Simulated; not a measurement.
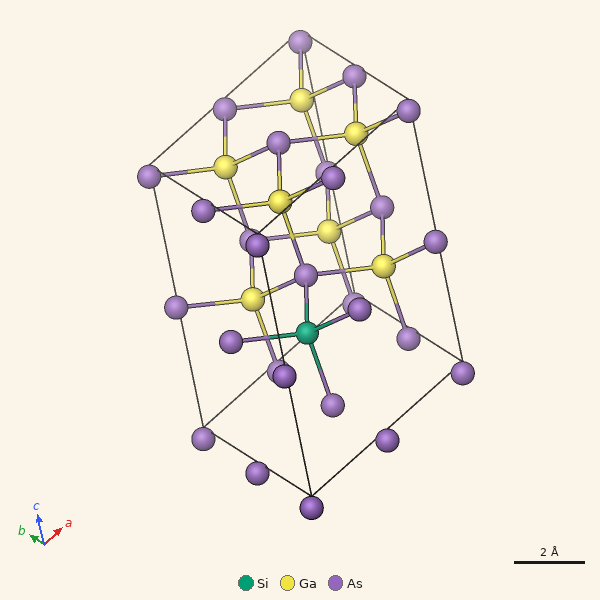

The image is a ball-and-stick drawing of a crystal, viewed slightly off an axis. The lines enclose the supercell; boundary atoms appear with their images. The host is GaAs, in a cell of 16 sites, and the cell is neutral.

> Name the defect and give its surroundings.

Silicon on a gallium site (a substitutional impurity). It is bonded to four As in a tetrahedral arrangement at about 2.4 Å.

Setup: DFT LDA, scalar-relativistic, plane waves, PAW; a 420 eV plane-wave basis, a 3×3×3 grid in reciprocal space, Gaussian smearing of 0.02 eV, collinear spins.

> Is there a net spin in the supercell?

No net moment in this solution; with an odd number of electrons that comes from partly filled bands.

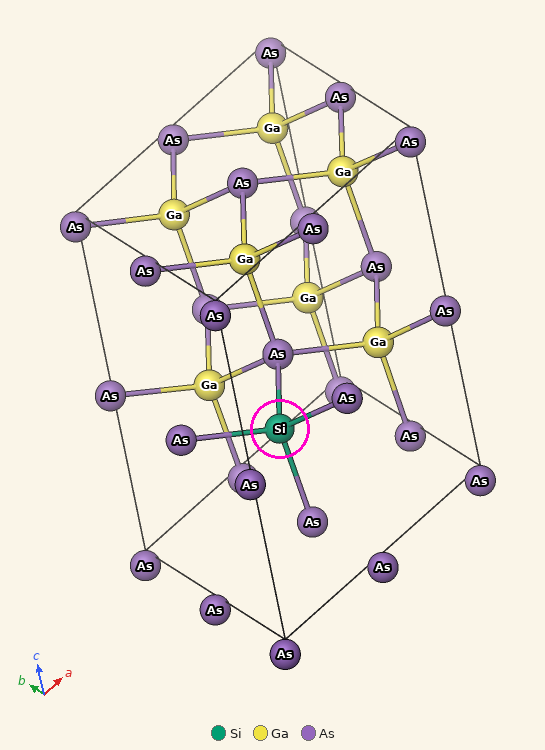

The same cell with a ring at the defect's site.

The atoms were relaxed in the host's cell with DFT LDA, scalar-relativistic, plane waves, PAW.

Timing: the LDA relaxation behind this (16 atoms in its input) took 4.8 min of wall time on 4 threads of Intel Xeon at 2.7 GHz, with a peak memory of 1.8 GiB. The machine was shared with other jobs. The program was a development build.
